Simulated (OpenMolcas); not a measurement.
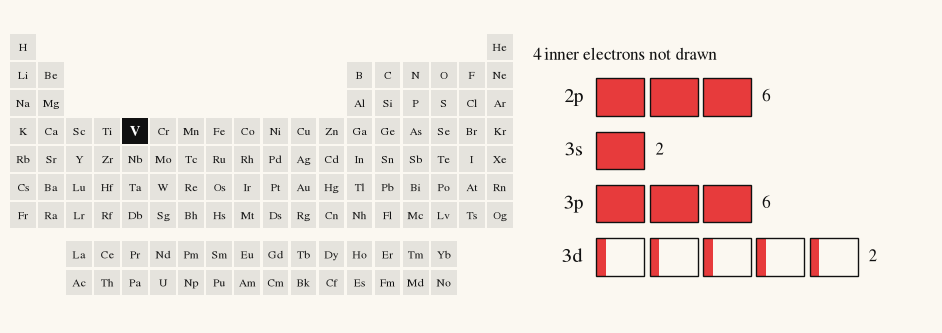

*Left, the place of vanadium in the periodic table; right, the outer shells of the leading configuration of the lowest level: a box for each of the 2l + 1 orbitals, shaded by the share of the shell that is filled, with the electron count at the right.*

**Run report: V³⁺, multiconfigurational calculation**

System: V³⁺, among 3 point charges of −1.5 e at 2.05 Å, trigonal planar (D3h), whose field is part of the energies.
Method: state-averaged SS-CASPT2, IPEA shift 0.25, imaginary shift 0.1 hartree, closed shells 3s 3p correlated, active space 2 electrons in the shell 3d, basis ANO-RCC-VTZP, DKH2 scalar Hamiltonian, spin-orbit coupling by RASSI with atomic mean-field integrals (OpenMolcas).

**Results in brief**

| quantity | value |
| --- | --- |
| outcome | converged |
| energy of the lowest spin-free term | −950.17838 hartree |
| energy of the lowest spin-orbit level | −950.17960 hartree |
| CASPT2 correlation energy | −0.2942 hartree |
| largest spread among components of a term | 108.9 cm⁻¹ |
| lowest reference weight | 0.944 |
| hardware | 1 thread of Arm Neoverse V2, 24 GiB of memory available, shared host |
| wall time | 4.8 s |

**Notes**

The components of ³E, which symmetry makes degenerate, are split by 109 cm⁻¹ in CASPT2, and those of 1 more by over 50 cm⁻¹. This is an artefact; the levels of such states rest on averages and are uncertain by about as much. Caveats: point charges lack covalency, field too small at true ligand charges.

**The input**
```
&GATEWAY
Coord
1

V 0.0 0.0 0.0
Basis=ANO-RCC-VTZP
Group=NoSym
NoMove
AngMom=0.0 0.0 0.0
AMFI
XField
3 Angstrom 0
2.050000 0.000000 0.000000 -1.500000
-1.025000 1.775352 0.000000 -1.500000
-1.025000 -1.775352 0.000000 -1.500000
&SEWARD
&RASSCF
FileOrb=start.orb
Symmetry=1
Spin=3
nActEl=2 0 0
Inactive=9
Ras2=5
CIRoot=10 10 1
SDav=10
CIMx=300
Iter=120 100
PrWF=0.3
OrbListing=Nothing
MaxOrb=0
>>> COPY $Project.JobIph JOB001
&RASSCF
FileOrb=start.orb
Symmetry=1
Spin=1
nActEl=2 0 0
Inactive=9
Ras2=5
CIRoot=15 15 1
SDav=15
CIMx=300
Iter=120 100
PrWF=0.3
OrbListing=Nothing
MaxOrb=0
>>> COPY $Project.JobIph JOB002
&RASSI
NrOfJobIphs=2 10 15
1 2 3 4 5 6 7 8 9 10
1 2 3 4 5 6 7 8 9 10 11 12 13 14 15
IphNames
JOB001
JOB002
EJob
SpinOrbit
DIPRint=1.0
SOCoupling=1000.0
Subsets=2
Property=9
'ANGMOM' 1 'ANGMOM' 2 'ANGMOM' 3 'MLTPL  1' 1 'MLTPL  1' 2 'MLTPL  1' 3
'AMFI' 1 'AMFI' 2 'AMFI' 3
SOProperty=3
'ANGMOM' 1 'ANGMOM' 2 'ANGMOM' 3
>>> COPY JOB001 $Project.JobIph
&CASPT2
Multistate=10 1 2 3 4 5 6 7 8 9 10
NoMult
Frozen=5
IPEA=0.25
Imaginary=0.1
MaxIter=60
WThr=0.0 0.3 0.05
PrWF=0.5
NoMix
>>> COPY JOB002 $Project.JobIph
&CASPT2
Multistate=15 1 2 3 4 5 6 7 8 9 10 11 12 13 14 15
NoMult
Frozen=5
IPEA=0.25
Imaginary=0.1
MaxIter=60
WThr=0.0 0.3 0.05
PrWF=0.5
NoMix
```

The file start.orb holds starting orbitals from an earlier step. A driver script formed the levels outside the program, from RASSI's spin-orbit matrix and the CASPT2 energies (for multi-state variants, the effective Hamiltonian), averaged over the components of each term or state. The log and the time are those of the CASPT2 step.

Command:
```bash
OMP_NUM_THREADS=1 MOLCAS_MEM=1689 MOLCAS_PROJECT=a pymolcas a.inp > a.log  # once for each step of the input, in one work folder
```

**Log (extracts)**
```
--- CASPT2 ---
Orbital specifications:
      -----------------------

      Symmetry species                           1
                                                 a
      Frozen orbitals                            5
      Inactive orbitals                          4
      Active orbitals                            5
      Secondary orbitals                        45
      Deleted orbitals                           0
      Number of basis functions                 59
Type of calculation                        SS-CASPT2
      Fock operator                              state-specific
      IPEA shift                                 0.25
      Real shift                                 0.00
      Imaginary shift                            0.10
      The input orbitals will be transformed to quasi-canonical
Reference energy:        -949.8842197116
      E2 (Non-variational):      -0.2940790454
      Shift correction:          -0.0000795599
      E2 (Variational):          -0.2941586053
      Total energy:            -950.1783783169
      Residual norm:              0.0000003449
      Reference weight:           0.95747
      Contributions to the CASPT2 correlation energy
      Active & Virtual Only:         -0.0058582211
      One Inactive Excited:          -0.1051716655
      Two Inactive Excited:          -0.1830491587
Reference energy:        -949.8805325553
      E2 (Non-variational):      -0.2963185578
      Shift correction:          -0.0000847142
      E2 (Variational):          -0.2964032720
      Total energy:            -950.1769358273
      Residual norm:              0.0000001196
      Reference weight:           0.95661
      Contributions to the CASPT2 correlation energy
      Active & Virtual Only:         -0.0062162587
      One Inactive Excited:          -0.1063401281
      Two Inactive Excited:          -0.1837621709
::    CASPT2 Root  1     Total energy:   -950.17837832
::    CASPT2 Root  2     Total energy:   -950.17693583
::    CASPT2 Root  3     Total energy:   -950.17693597
::    CASPT2 Root  4     Total energy:   -950.16170585
::    CASPT2 Root  5     Total energy:   -950.16220193
::    CASPT2 Root  6     Total energy:   -950.15976755
::    CASPT2 Root  7     Total energy:   -950.15977030
::    CASPT2 Root  8     Total energy:   -950.11447646
::    CASPT2 Root  9     Total energy:   -950.11447626
::    CASPT2 Root 10     Total energy:   -950.07245642
--- CASPT2 ---
Orbital specifications:
      -----------------------

      Symmetry species                           1
                                                 a
      Frozen orbitals                            5
      Inactive orbitals                          4
      Active orbitals                            5
      Secondary orbitals                        45
      Deleted orbitals                           0
      Number of basis functions                 59
Type of calculation                        SS-CASPT2
      Fock operator                              state-specific
      IPEA shift                                 0.25
      Real shift                                 0.00
      Imaginary shift                            0.10
      The input orbitals will be transformed to quasi-canonical
Reference energy:        -949.8206778102
      E2 (Non-variational):      -0.3077880496
      Shift correction:          -0.0000954995
      E2 (Variational):          -0.3078835491
      Total energy:            -950.1285613593
      Residual norm:              0.0000005880
      Reference weight:           0.95359
      Contributions to the CASPT2 correlation energy
      Active & Virtual Only:         -0.0135283074
      One Inactive Excited:          -0.1043776959
      Two Inactive Excited:          -0.1898820463
Reference energy:        -949.8206778101
      E2 (Non-variational):      -0.3079658308
      Shift correction:          -0.0000957493
      E2 (Variational):          -0.3080615801
      Total energy:            -950.1287393902
      Residual norm:              0.0000005977
      Reference weight:           0.95353
      Contributions to the CASPT2 correlation energy
      Active & Virtual Only:         -0.0135315858
      One Inactive Excited:          -0.1044204515
      Two Inactive Excited:          -0.1900137935
::    CASPT2 Root  1     Total energy:   -950.12856136
::    CASPT2 Root  2     Total energy:   -950.12873939
::    CASPT2 Root  3     Total energy:   -950.11893917
::    CASPT2 Root  4     Total energy:   -950.12341139
::    CASPT2 Root  5     Total energy:   -950.12341146
::    CASPT2 Root  6     Total energy:   -950.10098706
::    CASPT2 Root  7     Total energy:   -950.09766134
::    CASPT2 Root  8     Total energy:   -950.09766143
::    CASPT2 Root  9     Total energy:   -950.09079069
::    CASPT2 Root 10     Total energy:   -950.09107856
::    CASPT2 Root 11     Total energy:   -950.07580784
::    CASPT2 Root 12     Total energy:   -950.07574701
::    CASPT2 Root 13     Total energy:   -950.04280739
::    CASPT2 Root 14     Total energy:   -950.04286894
::    CASPT2 Root 15     Total energy:   -949.96577175
```

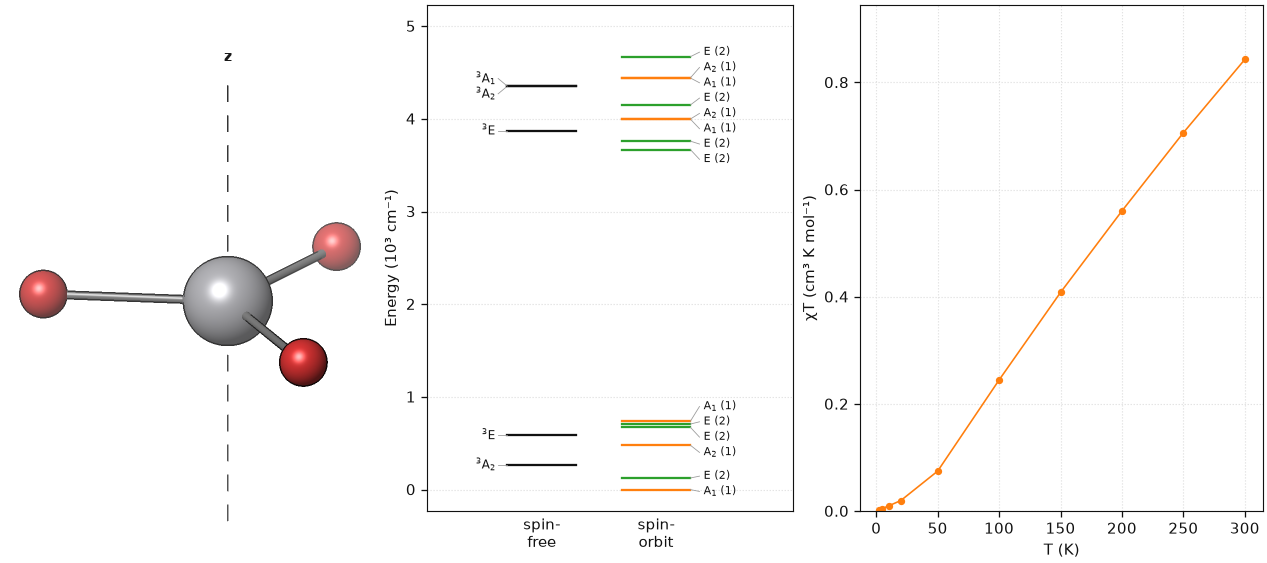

*V³⁺ (3d²) among 3 point charges of −1.5 e at 2.05 Å, arranged as: trigonal planar (D3h), with its levels and susceptibility. Labels give the representation in O, Td, D4 or D3 as the site allows (double group for half-integer spin) where it could be assigned and, in brackets, the degeneracy; spin-free states, where drawn, share the zero of the spin-orbit levels. Powder susceptibility by Van Vleck's formula.*

The ground level is A₁, non-degenerate, 100 % from states of spin multiplicity 3. The next level lies at 125 cm⁻¹ (E). The lowest spin-free state is ³A₂, from the free-ion F term; of the same spin there follow at 317 cm⁻¹ (³E), 3,600 cm⁻¹ (³E) and 4,080 cm⁻¹ (³A₂) above it. χT is close to 0 cm³ K mol⁻¹ at 2 K and 0.843 at 300 K, an effective moment of 2.60 μB.
